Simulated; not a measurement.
Field-gradient calculation, with input and output: Li5Cr2Fe5O12 (part 1 of 4)

System: Li5Cr2Fe5O12 (C2, 24 atoms in the cell).
Method: DFT, PBE, plane-wave PAW, default files, scalar-relativistic, spin-polarised.

The structure derives from a Materials Project entry. Figures and captions count atoms from 1; the log counts them from 0 in places.

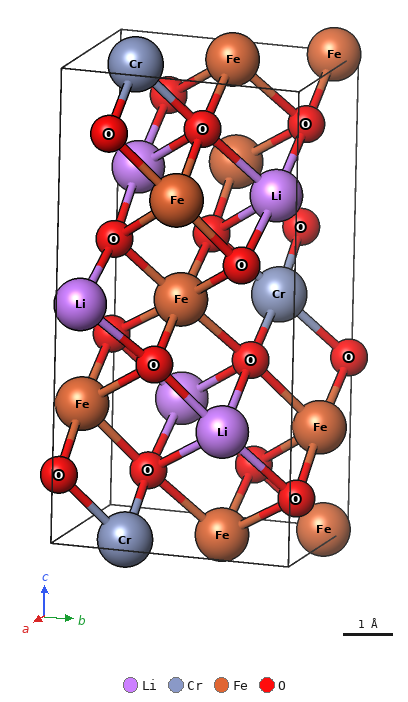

**Figure 1.** The structure as given in the input (ball-and-stick view of the cell of the calculation, seen slightly off an axis). An atom can appear more than once, as a periodic image. Near neighbours in the periodic cell (some may lie outside the picture): Li has 6 O at 2.05 to 2.24 Å; Cr has 6 O at 2.02 to 2.06 Å; Fe has 6 O at 1.97 to 2.18 Å; O has 1 Cr at 2.02 to 2.06 Å, 2 Fe at 1.97 to 2.09 Å and 3 Li at 2.05 to 2.24 Å; O has 1 Cr at 2.02 to 2.06 Å, 3 Fe at 2.04 to 2.18 Å and 2 Li at 2.05 to 2.22 Å.

## Input file
```yaml
crystal:
  lattice:
    - [2.545981, -4.500464, 0.0]
    - [2.545981, 4.500464, 0.0]
    - [-1.873646, 0.0, 9.598136]
  atoms:
    - { symbol: Li, position: [0.166778, 0.331014, 0.253785] }
    - { symbol: Li, position: [0.331385, 0.16724, 0.746111] }
    - { symbol: Li, position: [0.668986, 0.833222, 0.746215] }
    - { symbol: Li, position: [0.83276, 0.668615, 0.253889] }
    - { symbol: Li, position: [0.919052, 0.080948, 0.5] }
    - { symbol: Cr, position: [0.249129, 0.750871, 0.5], spin: 4.0 }
    - { symbol: Cr, position: [0.750434, 0.249566, 0.0], spin: 4.0 }
    - { symbol: Fe, position: [0.082322, 0.917678, 0.0], spin: 5.0 }
    - { symbol: Fe, position: [0.004662, 0.496997, 0.746766], spin: 5.0 }
    - { symbol: Fe, position: [0.503003, 0.995338, 0.253234], spin: 5.0 }
    - { symbol: Fe, position: [0.423999, 0.576001, 0.0], spin: 5.0 }
    - { symbol: Fe, position: [0.58023, 0.41977, 0.5], spin: 5.0 }
    - { symbol: O, position: [0.952983, 0.76387, 0.61887] }
    - { symbol: O, position: [0.23613, 0.047017, 0.38113] }
    - { symbol: O, position: [0.121157, 0.62858, 0.125303] }
    - { symbol: O, position: [0.37142, 0.878843, 0.874697] }
    - { symbol: O, position: [0.294355, 0.472158, 0.617827] }
    - { symbol: O, position: [0.527842, 0.705645, 0.382173] }
    - { symbol: O, position: [0.468622, 0.271657, 0.123831] }
    - { symbol: O, position: [0.728343, 0.531378, 0.876169] }
    - { symbol: O, position: [0.617686, 0.144153, 0.616576] }
    - { symbol: O, position: [0.855847, 0.382314, 0.383424] }
    - { symbol: O, position: [0.787853, 0.974977, 0.125528] }
    - { symbol: O, position: [0.025023, 0.212147, 0.874472] }
magnetization:
  spin_polarized: true
kpoints:
  mp_grid: { grid: [5, 5, 3] }
scf:
  occupations: { method: fermi_dirac, width: 0.02 }
hamiltonian:
  xc: pbe
  pseudopotentials: { kind: paw }
output:
  forces: true
  stress: true
  populations: true
  efg:
    quadrupole_moments_barn: { Li: -0.0401, Cr: -0.15, Fe: 0.16, O: -0.02558 }
    contact_densities: true
```

Hardware: 2 threads of Arm Neoverse V1, 24 GiB of memory available, shared host.

Command:
```bash
dft run input.yaml --threads 2 --pin off --max-ram 5120MiB --backend cpu --events-out ev --progress --plain --runs-dir out
```

## Log
```
Warning: where an SCF of this run starts from atoms to list the orders of its open shells, Fe (sites 7, 8, 9, 10, 11, from 0) starts with 4.00 μB on its 3d shell, in the place of the 5.00 μB that the deck gives it: its open shells can hold no more by Hund's first rule. To start from spheres of the given moment, type scf.initial_density.shell_occupations: []
Engine: dft, aarch64-unknown-linux-gnu
Pseudopotentials: kind: paw
Pseudopotential: Li, paw, valence charge 3, recommended cutoff 420 eV (normal), Li.paw
Pseudopotential: Cr, paw, valence charge 14, recommended cutoff 420 eV (normal), Cr.paw
Pseudopotential: Fe, paw, valence charge 16, recommended cutoff 420 eV (normal), Fe.paw
Pseudopotential: O, paw, valence charge 6, recommended cutoff 420 eV (normal), O.paw
Functional definition: PBE
  parameter kappa = 0.804
  parameter beta = 0.06672455060314922
  exchange = pbe_x(kappa = kappa, mu = beta*pi^2/3)
  correlation = pbe_c(beta = beta)
Crystal: 24 atoms, lattice volume = 219.953 Å³
Basis set: ecut = 420 eV, 4293 PW (Γ), exchange–correlation on 72×72×144 points (8 copies of the dense FFT grid, shifted against one another)
Bands: 138, of which v1, the nominal top of the filled ones, is band 98 counted from 1 (97 counted from 0)
Symmetry: 2 space group operations
Space group: C2 (ITA 5), of the structure as read, at distance tolerance 6.0e-5 Å
Magnetic group: BNS 5.13 (UNI 20), of the structure as read, at distance tolerance 6.0e-5 Å
k-points: 24 of 75 (time reversal used)
Non-local potential: Li, projectors of the file, l = 0: 3, l = 1: 2, l = 2: 1
Non-local potential: Cr, projectors of the file, l = 0: 3, l = 1: 2, l = 2: 3, l = 3: 1
Non-local potential: Fe, projectors of the file, l = 0: 3, l = 1: 2, l = 2: 3, l = 3: 1
Non-local potential: O, projectors of the file, l = 0: 2, l = 1: 2, l = 2: 1
PAW form: soft (Blöchl's): semilocal exchange-correlation on the pseudo side does not see the compensation charge
PAW one-centre angular grid: Li, 110 points (default); XC on 64 Gauss nodes
PAW one-centre angular grid: Cr, 590 points (default); XC on 64 Gauss nodes
PAW one-centre angular grid: Fe, 590 points (default); XC on 64 Gauss nodes
PAW one-centre angular grid: O, 110 points (default); XC on 64 Gauss nodes
Initial density: superposition of atomic densities (chi_scale 0.1, normalization cell, long waves kept (reshape's long-wave potential 0.61 eV rms))
Starting moments: Σ|m| = 33 μB on 7 of 24 sites
Initial wavefunctions: pseudopotential atomic-orbital guess
Functional: x = pbe(κ = 0.804, μ = 0.2195149727645171), c = pbe(β = 0.06672455060314922)
```

Time and hardware: the run behind this (24 atoms in its input) took 14 min of wall time on 2 threads of Arm Neoverse V1. The machine was shared, and the program was a development build.
